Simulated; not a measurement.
# How fast states decay through Ag2S, part 2 of 2

Aim: the decay constants that govern tunnelling through Ag2S.

PBE DFT, plane waves, PAW files (the session's first sound run).

So far. Step 3 (Decaying states in the gap): At the listed wavevectors the last open channel is at -0.02 eV and the next at +1.31 eV on the grid. At +0.68 eV, the grid energy nearest the filling level (the middle of the gap on the SCF mesh), the slowest state at the listed wavevectors decays with κ = 0.211 Å⁻¹, its amplitude falling by e over 4.7 Å. Through 1 nm of this crystal that state's transmission falls by exp(−2 × 0.211 Å⁻¹ × 10 Å) = 0.015.

## 5. Band edges at another level

Against step 2, at the same geometry, the functional changes.

Total energies of two functionals don't compare.

This step: LDA DFT, plane waves, PAW files.

The edges again with LDA, at the same atoms.

The input, input.yaml:

```yaml
crystal:
  lattice:
    - [4.241457, 0.0, 0.0]
    - [1.570822, 3.963611, 0.0]
    - [0.054, 0.101361, 7.67879]
  atoms:
    - { symbol: Ag, position: [0.763461, 0.720585, 0.73929] }
    - { symbol: Ag, position: [0.369517, 0.321353, 0.971102] }
    - { symbol: Ag, position: [0.154253, 0.119195, 0.506593] }
    - { symbol: Ag, position: [0.755153, 0.714465, 0.238191] }
    - { symbol: S, position: [0.543361, 0.510981, 0.492555] }
    - { symbol: S, position: [0.976755, 0.92592, 0.989771] }
kpoints:
  mp_grid: { grid: [6, 6, 3] }
  band_path: { path: [VBM, CBM], npoints: 30 }
scf:
  occupations: { method: fixed }
hamiltonian:
  xc: lda
output:
  eigenvalues: true
```

On the command line:

```sh
$ dft run input.yaml --threads 2 --pin off --max-ram 4096MiB --backend cpu --events-out ev --progress --plain --runs-dir out
```

Numbers of over 12 decimals in the logs are rounded to 6 here.

The program printed:

```text
[...]
Crystal: 6 atoms, lattice volume = 129.092 Å³
Basis set: ecut = 420 eV, 2511 PW (Γ)
Bands: 53, of which v1, the nominal top of the filled ones, is band 44 counted from 1 (43 counted from 0)
Symmetry: 1 space group operations
[...]
k-points: 56 of 108 (time reversal used)
[...]
SCF iter   1: F=—  HF=-31571.311081 eV  |F-HF|=—  |Δ(HF+E_count)|=         —  Δρ=1.22e-2  dr2=1.99e-1  ethr=1.77e-3  ⟨swp⟩=4.8  Hψ=8966  notcnv=0  defer=378
[...]
SCF iter   8: F=-31571.251865 eV  HF=-31571.251865 eV  |F-HF|=1.04e-8  |Δ(HF+E_count)|=   5.45e-8  Δρ=4.45e-6  dr2=3.74e-8  ethr=1.14e-10  ⟨swp⟩=9.1  Hψ=9828  notcnv=0
SCF 1 converged in 8 iterations: F = -31571.251865 eV  dr2 = 3.74e-8
[...]
NSCF: frozen V_eff on 112 k-points
[...]
SCF converged after 8 iterations
Free energy (F): -31571.251865 eV
[...]
Internal energy: -31571.251865 eV  (E = F + TS)
E sigma→0 (E₀):  -31571.251865 eV
Fermi energy:    9.332103 eV
[...]
--- Band table (eV; the first three rows and the last of 56) ---
  k-point 0: bands = [... 40 lower, 8.2760, 8.4949, 8.9375, 9.2958, 10.4856, 10.7450, 14.3044, 14.5582, ... 5 higher]
  k-point 1: bands = [... 40 lower, 8.6135, 9.0281, 9.1157, 9.1191, 10.8878, 10.9166, 13.6145, 13.9935, ... 5 higher]
  k-point 2: bands = [... 40 lower, 7.7737, 8.2830, 8.7769, 9.1728, 11.0813, 11.4940, 13.8461, 14.1258, ... 5 higher]
  k-point 55: bands = [... 40 lower, 7.7103, 7.7957, 8.4279, 8.4890, 11.1586, 11.6927, 12.5751, 13.4081, ... 5 higher]
```

The job ended after 2.1 min (2 threads of Intel Xeon Platinum 8488C (Sapphire Rapids), shared host; peak memory 0.61 GiB; 3 min of CPU time).

This step gave:

* free energy: -31571.2519 eV
* Fermi energy: 9.332 eV
* gap on the k-mesh: 1.153 eV
* gap on path: 1.130 eV, by band count; negative where bands overlap
* direct gap on path: 1.182 eV
* edge places on path: 0, 0.8424 1/A along the path

Electronic bands along the path, in eV, zero at the Fermi level (highest filled level under fixed occupations); v1 is the highest filled band, c1 the lowest empty one:

| point | v4 | v3 | v2 | v1 | c1 | c2 | c3 | c4 |
| --- | --- | --- | --- | --- | --- | --- | --- | --- |
| VBM | -1.65 | -1.03 | -0.51 | 0.00 | 2.08 | 2.76 | 3.00 | 4.36 |
| CBM | -1.08 | -0.90 | -0.39 | -0.05 | 1.13 | 1.57 | 4.90 | 5.27 |

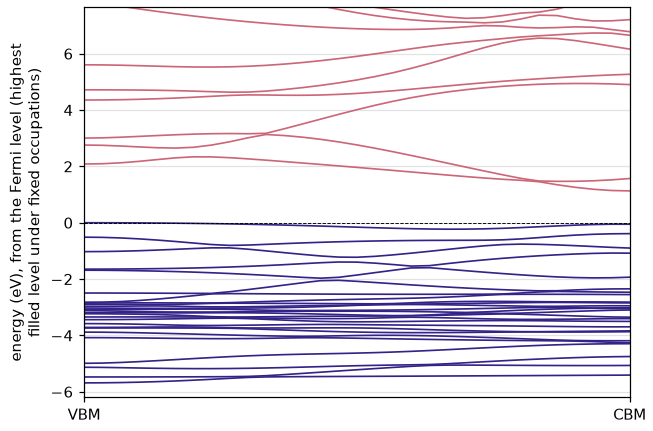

Electronic bands along the path; lines of filled and empty bands in two colours.

The searched edges give 1.13 eV, under the 1.15 eV of the mesh, which misses an edge.

## 6. Complex bands at another level

This step: LDA DFT, plane waves, PAW files; complex bands by layer matching along the plane's normal.

The complex bands at that level, over its own gap, at (0, 0) and (0.0469, 0.0469).

The input, input.yaml:

```yaml
crystal:
  lattice:
    - [4.241457, 0.0, 0.0]
    - [1.570822, 3.963611, 0.0]
    - [-0.054, -0.101361, 7.67879]
  atoms:
    - { symbol: Ag, position: [0.236539, 0.279415, 0.73929] }
    - { symbol: Ag, position: [0.630483, 0.678647, 0.971102] }
    - { symbol: Ag, position: [0.845747, 0.880805, 0.506593] }
    - { symbol: Ag, position: [0.244847, 0.285535, 0.238191] }
    - { symbol: S, position: [0.456639, 0.489019, 0.492555] }
    - { symbol: S, position: [0.023245, 0.07408, 0.989771] }
kpoints:
  mp_grid: { grid: [6, 6, 3] }
scf:
  occupations: { method: fixed }
hamiltonian:
  xc: lda
output:
  eigenvalues: true
  transmission:
    leads: [[0, 0]]
    kpoints: [[0.0, 0.0], [0.0469, 0.0469]]
    e_range: [-1.0, 2.13]
    de: 0.06
```

The program printed:

```text
[...]
Crystal: 6 atoms, lattice volume = 129.092 Å³
Basis set: ecut = 420 eV, 2511 PW (Γ)
Bands: 53, of which v1, the nominal top of the filled ones, is band 44 counted from 1 (43 counted from 0)
Symmetry: 1 space group operations
[...]
k-points: 56 of 108 (time reversal used)
[...]
SCF iter   1: F=—  HF=-31571.310835 eV  |F-HF|=—  |Δ(HF+E_count)|=         —  Δρ=1.22e-2  dr2=1.99e-1  ethr=1.77e-3  ⟨swp⟩=4.7  Hψ=8863  notcnv=0  defer=378
[...]
SCF iter   8: F=-31571.251865 eV  HF=-31571.251865 eV  |F-HF|=1.01e-8  |Δ(HF+E_count)|=   4.96e-8  Δρ=4.40e-6  dr2=3.63e-8  ethr=1.14e-10  ⟨swp⟩=9.0  Hψ=9803  notcnv=0
SCF 1 converged in 8 iterations: F = -31571.251865 eV  dr2 = 3.63e-8
[...]
transmission: 10 of 20 steps passed
transmission: 20 of 20 steps passed
SCF converged after 8 iterations
Free energy (F): -31571.251865 eV
[...]
Internal energy: -31571.251865 eV  (E = F + TS)
E sigma→0 (E₀):  -31571.251865 eV
Fermi energy:    9.332102 eV
[...]
--- Band table (eV; the first three rows and the last of 56) ---
  k-point 0: bands = [... 40 lower, 8.2760, 8.4949, 8.9375, 9.2958, 10.4856, 10.7449, 14.3044, 14.5582, ... 5 higher]
  k-point 1: bands = [... 40 lower, 8.6135, 9.0281, 9.1157, 9.1191, 10.8878, 10.9166, 13.6145, 13.9935, ... 5 higher]
  k-point 2: bands = [... 40 lower, 7.7737, 8.2830, 8.7769, 9.1728, 11.0813, 11.4940, 13.8461, 14.1258, ... 5 higher]
  k-point 55: bands = [... 40 lower, 7.7103, 7.7957, 8.4279, 8.4890, 11.1586, 11.6927, 12.5751, 13.4081, ... 5 higher]
--- Transmission ---
  basis      : 145 plane waves across, 10 finite elements along
  points     : 2, as listed
[...]
crystal 0  : S2Ag4, at the sites [0, 0], period 7.6788 Å: whole cells are its period
[...]
channels       : 0.000000e0 a spin
[...]
slowest decay  : 0.2529 /Å at (0.0469, 0.0469)
```

The job ended after 30 s (2 threads; peak memory 0.56 GiB).

This step gave:

```
level to which the leads are filled                       : 0.5767 eV from the Fermi level
decay constant at the filling level, zone centre          : 0.2599 Å⁻¹
decay constant at the filling level, slowest listed point : 0.2529 Å⁻¹
```

K parallel (0, 0); values up to 1.5 1/Å, a degenerate pair printed once or twice; energies at which all values exceed this have no row. Table of Im kz of the slowest decaying states by energy, zero at the highest filled level on the SCF mesh:

| energy (eV) | decay 1 (Å⁻¹) | decay 2 (Å⁻¹) | decay 3 (Å⁻¹) | decay 4 (Å⁻¹) |
| --- | --- | --- | --- | --- |
| -1.000 | 0.0906 | 0.337 | 0.445 | 0.947 |
| -0.520 | 0.0248 | 0.198 | 0.385 | 0.989 |
| 0.020 | 0.148 | 0.178 | 0.335 | 1.01 |
| 0.500 | 0.270 | 0.275 | 0.442 | 1.03 |
| 0.980 | 0.150 | 0.292 | 0.599 | 1.04 |
| 1.520 | 0.387 | 0.738 | 0.979 | 1.05 |
| 2.000 | 0.148 | 0.517 | 0.856 | 0.898 |

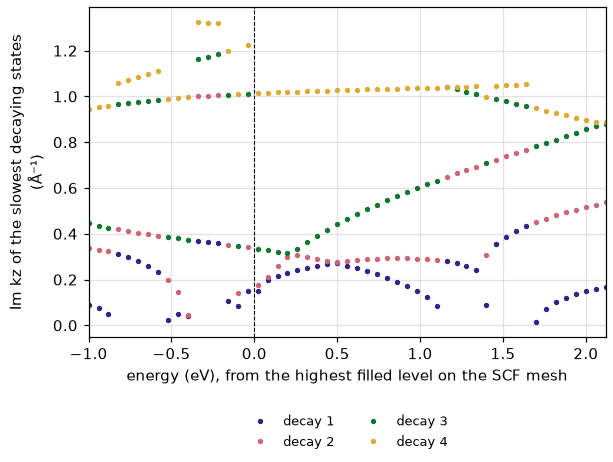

Im kz of the slowest decaying states, plotted against energy.

K parallel (0, 0). Table of Re kz of states that move upwards by energy, zero at the highest filled level on the SCF mesh:

| energy (eV) | channel 1 (Å⁻¹) | channel 2 (Å⁻¹) | channel 3 (Å⁻¹) |
| --- | --- | --- | --- |
| -1.000 | 0.0971 | - | - |
| -0.820 | 0.0325 | 0.217 | - |
| -0.580 | 0.144 | 0.354 | - |
| -0.400 | 0.217 | - | - |
| -0.220 | -0.277 | 0.268 | 0.385 |
| 0.020 | - | - | - |
| 0.200 | - | - | - |
| 0.380 | - | - | - |
| 0.620 | - | - | - |
| 0.800 | - | - | - |
| 0.980 | - | - | - |
| 1.220 | 0.0979 | - | - |
| 1.400 | 0.198 | - | - |
| 1.580 | 0.270 | 0.286 | - |
| 1.820 | - | - | - |

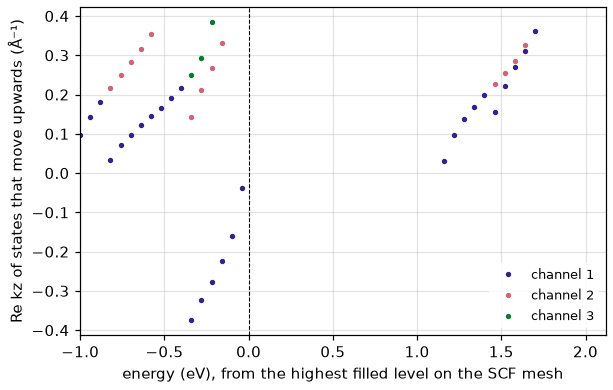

Re kz of states that move upwards, plotted against energy.

K parallel (0.0469, 0.0469); values up to 1.5 1/Å, a degenerate pair printed once or twice; energies at which all values exceed this have no row. Im kz of the slowest decaying states against energy, zero at the highest filled level on the SCF mesh:

| energy (eV) | decay 1 (Å⁻¹) | decay 2 (Å⁻¹) | decay 3 (Å⁻¹) | decay 4 (Å⁻¹) |
| --- | --- | --- | --- | --- |
| -1.0000 | 0.0741 | 0.342 | 0.437 | 0.927 |
| -0.7600 | 0.304 | 0.402 | 0.952 | 0.971 |
| -0.5200 | 0.0372 | 0.203 | 0.377 | 0.971 |
| -0.2200 | 0.00343 | 0.0830 | 0.352 | 0.989 |
| 0.0200 | 0.168 | 0.199 | 0.208 | 0.328 |
| 0.2600 | 0.262 | 0.263 | 0.3 | 0.341 |
| 0.5000 | 0.264 | 0.293 | 0.296 | 0.448 |
| 0.7400 | 0.215 | 0.311 | 0.313 | 0.531 |
| 0.9800 | 0.139 | 0.316 | 0.317 | 0.603 |
| 1.2200 | 0.306 | 0.309 | 0.668 | 1.03 |
| 1.5200 | 0.163 | 0.333 | 0.746 | 0.970 |
| 1.7600 | 0.447 | 0.817 | 0.917 | 1.06 |
| 2.0000 | 0.125 | 0.130 | 0.503 | 0.873 |

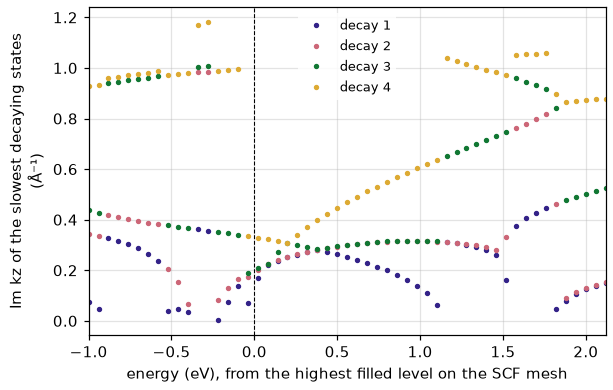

Im kz of the slowest decaying states, plotted against energy.

K parallel (0.0469, 0.0469). Re kz of states that move upwards against energy, zero at the highest filled level on the SCF mesh:

| energy (eV) | channel 1 (Å⁻¹) | channel 2 (Å⁻¹) | channel 3 (Å⁻¹) |
| --- | --- | --- | --- |
| -1.00 | 0.117 | - | - |
| -0.82 | 0.0690 | 0.230 | - |
| -0.64 | 0.143 | 0.330 | - |
| -0.46 | 0.216 | - | - |
| -0.28 | -0.309 | 0.242 | 0.337 |
| -0.10 | -0.136 | - | - |
| 0.02 | - | - | - |
| 0.08 | - | - | - |
| 0.26 | - | - | - |
| 0.44 | - | - | - |
| 0.68 | - | - | - |
| 0.86 | - | - | - |
| 1.04 | - | - | - |
| 1.22 | 0.118 | - | - |
| 1.40 | 0.210 | - | - |
| 1.58 | 0.0627 | 0.287 | - |
| 1.76 | 0.278 | 0.384 | - |
| 1.94 | - | - | - |
| 2.12 | - | - | - |

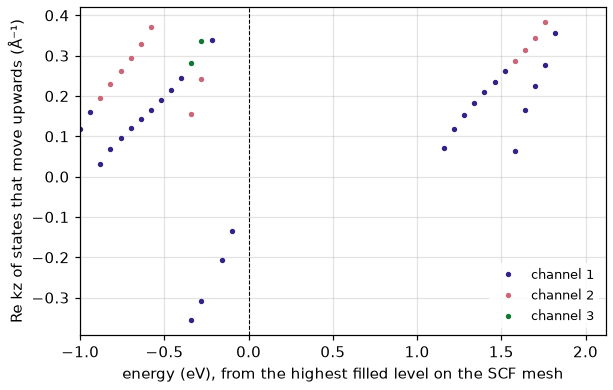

Re kz of states that move upwards against energy.

At the listed wavevectors the last open channel is at -0.04 eV and the next at +1.16 eV on the grid. At +0.56 eV, the grid energy nearest the filling level (the middle of the gap on the SCF mesh), the slowest state at the listed wavevectors decays with κ = 0.253 Å⁻¹, its amplitude falling by e over 4.0 Å; the first such run, plane (001), gave 0.262 Å⁻¹ over as many of its listed wavevectors.

## 7. A repeat with changed settings

This step: PBE DFT, plane waves, PAW files; complex bands by layer matching along the plane's normal; changed: output.transmission.e_range = [-0.5, 0.5], output.transmission.de = 0.035, output.transmission.temperature = 600.0.

This run repeats an earlier one, its twin (the complex run, plane (001)), with three settings changed (output.transmission.e_range, output.transmission.de, output.transmission.temperature; files written aside). It is meant to test what the energy window and step decide and how the leads' temperature enters. Where the input is shown as a difference, that is against the step before, not the twin.

input.yaml: that of step 6 with these lines changed.

```diff
@@ -17,3 +17,3 @@
 hamiltonian:
-  xc: lda
+  xc: pbe
 output:
@@ -22,4 +22,5 @@
     leads: [[0, 0]]
-    kpoints: [[0.0, 0.0], [0.0469, 0.0469]]
-    e_range: [-1.0, 2.13]
-    de: 0.06
+    kpoints: [[0.0, 0.0], [0.0547, 0.0547], [0.0, -0.5]]
+    e_range: [-0.5, 0.5]
+    de: 0.035
+    temperature: 600.0
```

The program printed:

```text
[...]
Crystal: 6 atoms, lattice volume = 129.092 Å³
Basis set: ecut = 420 eV, 2511 PW (Γ)
Bands: 53, of which v1, the nominal top of the filled ones, is band 44 counted from 1 (43 counted from 0)
Symmetry: 1 space group operations
[...]
k-points: 56 of 108 (time reversal used)
[...]
SCF iter   1: F=—  HF=-32166.677656 eV  |F-HF|=—  |Δ(HF+E_count)|=         —  Δρ=2.01e-3  dr2=6.13e-3  ethr=1.77e-3  ⟨swp⟩=4.8  Hψ=8963  notcnv=0  defer=379
[...]
SCF iter   8: F=-32166.678800 eV  HF=-32166.678800 eV  |F-HF|=2.83e-9  |Δ(HF+E_count)|=   1.85e-8  Δρ=1.80e-6  dr2=6.10e-9  ethr=1.14e-10  ⟨swp⟩=2.6  Hψ=6262  notcnv=0
SCF 1 converged in 8 iterations: F = -32166.678800 eV  dr2 = 6.10e-9
[...]
transmission: 10 of 30 steps passed
transmission: 20 of 30 steps passed
transmission: 30 of 30 steps passed
SCF converged after 8 iterations
Free energy (F): -32166.678800 eV
[...]
Internal energy: -32166.678800 eV  (E = F + TS)
E sigma→0 (E₀):  -32166.678800 eV
Fermi energy:    9.675302 eV
[...]
--- Band table (eV; the first three rows and the last of 56) ---
  k-point 0: bands = [... 40 lower, 8.6382, 8.9131, 9.2781, 9.6326, 11.0073, 11.1470, 14.7273, 15.0038, ... 5 higher]
  k-point 1: bands = [... 40 lower, 8.9655, 9.3806, 9.4567, 9.4673, 11.3466, 11.3931, 14.0617, 14.4922, ... 5 higher]
  k-point 2: bands = [... 40 lower, 8.1549, 8.6511, 9.1381, 9.5322, 11.4995, 11.9803, 14.2700, 14.5851, ... 5 higher]
  k-point 55: bands = [... 40 lower, 8.0651, 8.1532, 8.7715, 8.8598, 11.6644, 12.1949, 13.0234, 13.8837, ... 5 higher]
--- Transmission ---
  basis      : 145 plane waves across, 10 finite elements along
  points     : 3, as listed
[...]
crystal 0  : S2Ag4, at the sites [0, 0], period 7.6788 Å: whole cells are its period
[...]
channels       : 0.000000e0 a spin
[...]
slowest decay  : 0.2228 /Å at (0.0000, -0.5000)
```

It took 28 s on 2 threads; peak memory 0.57 GiB.

Numbers from this step:

* free energy: -32166.6788 eV
* Fermi energy: 9.675 eV
* gap on the k-mesh: 1.332 eV
* level to which the leads are filled: 0.6660 eV from the Fermi level

K parallel (0, 0); values up to 1.5 1/Å, a degenerate pair printed once or twice; energies at which all values exceed this have no row. Table of Im kz of the slowest decaying states by energy, zero at the highest filled level on the SCF mesh:

| energy (eV) | decay 1 (Å⁻¹) | decay 2 (Å⁻¹) | decay 3 (Å⁻¹) | decay 4 (Å⁻¹) |
| --- | --- | --- | --- | --- |
| -0.500 | 0.0350 | 0.183 | 0.398 | 0.996 |
| -0.395 | 0.0401 | 0.390 | 1.00 | 1.16 |
| -0.290 | 0.382 | 1.01 | 1.18 | 1.33 |
| -0.185 | 0.0814 | 0.374 | 1.01 | 1.20 |
| -0.115 | 0.0596 | 0.130 | 0.368 | 1.02 |
| -0.010 | 0.114 | 0.167 | 0.359 | 1.02 |
| 0.095 | 0.206 | 0.232 | 0.349 | 1.02 |
| 0.200 | 0.233 | 0.306 | 0.339 | 1.03 |
| 0.305 | 0.254 | 0.327 | 0.363 | 1.03 |
| 0.410 | 0.269 | 0.314 | 0.412 | 1.03 |

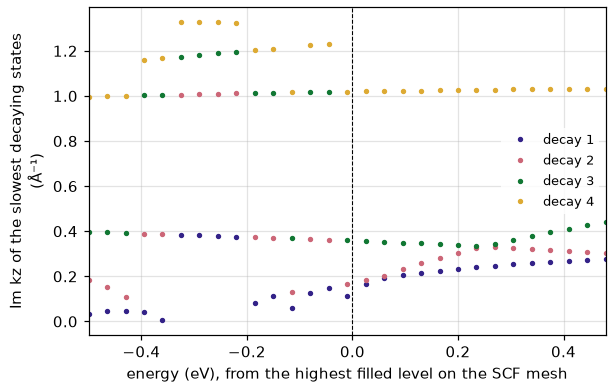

Im kz of the slowest decaying states, plotted against energy.

K parallel (0, 0). Table of Re kz of states that move upwards by energy, zero at the highest filled level on the SCF mesh:

| energy (eV) | channel 1 (Å⁻¹) | channel 2 (Å⁻¹) | channel 3 (Å⁻¹) |
| --- | --- | --- | --- |
| -0.500 | 0.158 | - | - |
| -0.395 | 0.0284 | 0.206 | - |
| -0.290 | -0.329 | 0.201 | 0.277 |
| -0.185 | -0.244 | 0.295 | - |
| -0.080 | -0.123 | - | - |
| -0.010 | - | - | - |
| 0.060 | - | - | - |
| 0.165 | - | - | - |
| 0.270 | - | - | - |
| 0.375 | - | - | - |
| 0.480 | - | - | - |

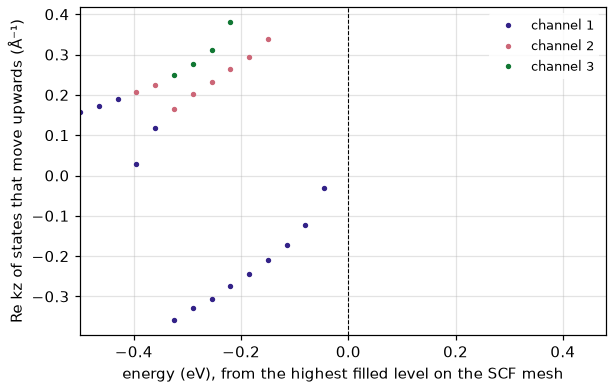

Re kz of states that move upwards against energy.

K parallel (0.0547, 0.0547); values up to 1.5 1/Å, a degenerate pair printed once or twice; energies at which all values exceed this have no row. Table of Im kz of the slowest decaying states by energy, zero at the highest filled level on the SCF mesh:

| energy (eV) | decay 1 (Å⁻¹) | decay 2 (Å⁻¹) | decay 3 (Å⁻¹) | decay 4 (Å⁻¹) |
| --- | --- | --- | --- | --- |
| -0.500 | 0.0446 | 0.193 | 0.387 | 0.974 |
| -0.395 | 0.0251 | 0.0630 | 0.379 | 0.981 |
| -0.290 | 0.372 | 0.987 | 1.01 | 1.19 |
| -0.185 | 0.0513 | 0.123 | 0.364 | 0.993 |
| -0.115 | 0.139 | 0.166 | 0.359 | 0.997 |
| -0.010 | 0.147 | 0.198 | 0.207 | 0.350 |
| 0.095 | 0.234 | 0.237 | 0.249 | 0.340 |
| 0.200 | 0.260 | 0.260 | 0.318 | 0.328 |
| 0.305 | 0.278 | 0.280 | 0.317 | 0.372 |
| 0.410 | 0.293 | 0.296 | 0.304 | 0.419 |

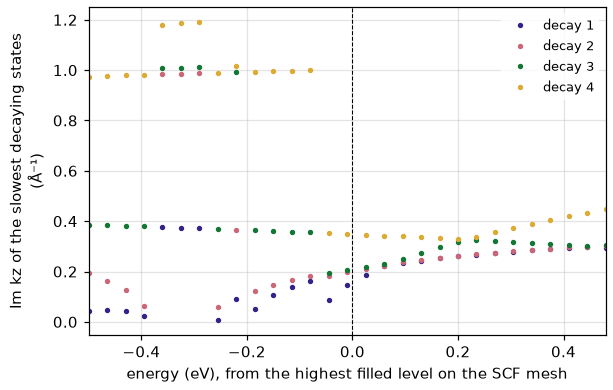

Im kz of the slowest decaying states against energy.

K parallel (0, -0.5); values up to 1.5 1/Å, a degenerate pair printed once or twice; energies at which all values exceed this have no row. Im kz of the slowest decaying states against energy, zero at the highest filled level on the SCF mesh:

| energy (eV) | decay 1 (Å⁻¹) | decay 2 (Å⁻¹) | decay 3 (Å⁻¹) | decay 4 (Å⁻¹) |
| --- | --- | --- | --- | --- |
| -0.500 | 0.0744 | 0.245 | 0.326 | 0.863 |
| -0.395 | 0.248 | 0.379 | 0.885 | 1.09 |
| -0.325 | 0.248 | 0.399 | 0.899 | 1.10 |
| -0.220 | 0.0184 | 0.246 | 0.421 | 0.921 |
| -0.150 | 0.242 | 0.431 | 0.935 | 1.11 |
| -0.045 | 0.233 | 0.444 | 0.956 | 1.10 |
| -0.010 | 0.230 | 0.448 | 0.963 | 1.10 |
| 0.025 | 0.125 | 0.229 | 0.451 | 0.970 |
| 0.130 | 0.229 | 0.268 | 0.459 | 0.991 |
| 0.200 | 0.229 | 0.320 | 0.464 | 1.00 |
| 0.305 | 0.228 | 0.377 | 0.472 | 1.02 |
| 0.375 | 0.227 | 0.406 | 0.479 | 1.04 |
| 0.480 | 0.223 | 0.434 | 0.496 | 1.06 |

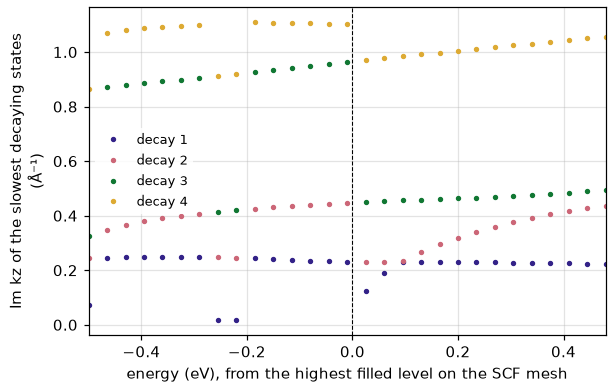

Im kz of the slowest decaying states, plotted against energy.

## 8. Results

| Item | Value |
| --- | --- |
| band gap | 1.28 eV |
| least decay constant at mid-gap, normal to (001) | 0.211 Å⁻¹ |
| least decay constant on a mesh, normal to (001) | 0.214 Å⁻¹ |
| least decay constant, LDA | 0.253 Å⁻¹ |

What this shows: With PBE, the slowest decay at the wavevectors tried is κ = 0.211 Å⁻¹, normal to (001). Through such a film the transmission near mid-gap falls as exp(−2κd), a factor of ten every 5.4 Å. A free electron under a barrier of half the gap would need a mass of 0.27 mₑ to decay at this rate. The slowest decay isn't at the zone centre. With LDA the gap goes from 1.28 to 1.13 eV and the decay constant, over the first 2 listed wavevectors (which shift with the band edges), from 0.262 to 0.253 Å⁻¹. A semilocal functional narrows gaps, so real decay constants are likely larger.

[Logs are printed without paths, hosts, clocks, repeated set-up lines and the standing remarks that a program may print on its own settings, such as how far it seeks lower states.]

[Hosts, paths, dates, database ids (printed as entryN), source tags and the programs' standing remarks are cut or masked in the printed files.]
